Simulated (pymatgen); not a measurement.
# X-ray and neutron powder patterns of Ga₂PbSe₄

Ga₂PbSe₄ (space group Cccm, No. 66), with a = 6.279 Å, b = 10.841 Å and c = 10.919 Å (computed by DFT). Both patterns were computed from this one structure by kinematic theory, for X-rays of 0.2066 Å and neutrons of 1.5402 Å (nuclear scattering alone). The axis Q = 4π sin θ/λ doesn’t depend on the wavelength, so lines of the same planes stand at the same place.

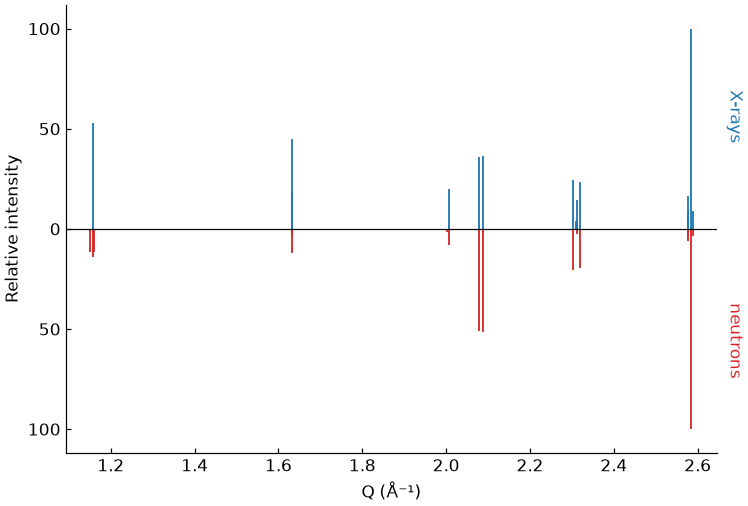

(222), at d = 2.432 Å, is the strongest line with both in the range shown. (110) goes from 53 % with X-rays to 14 % with neutrons. X-rays scatter from electrons, so Pb with 82 of them outweighs Ga with 31, and the atoms' scattering falls off towards high Q. Neutrons scatter from nuclei, without such a fall-off, and with scattering lengths that have nothing to do with the number of electrons: 9.4 fm for Pb, 8.0 fm for Se and 7.3 fm for Ga. Both patterns are scaled to their strongest line in the range shown; lines under about 1 % are missing. The structure is taken as given: this run doesn't tell whether it is the form that the compound takes at room conditions.

Measured cost of the runs behind these results (pymatgen, Ga2PbSe4), all on 1 thread of Arm Neoverse V1, shared host:

| run | wall time |
| --- | --- |
| X-ray powder pattern | 1.6 s |
| neutron powder pattern | 1.6 s |
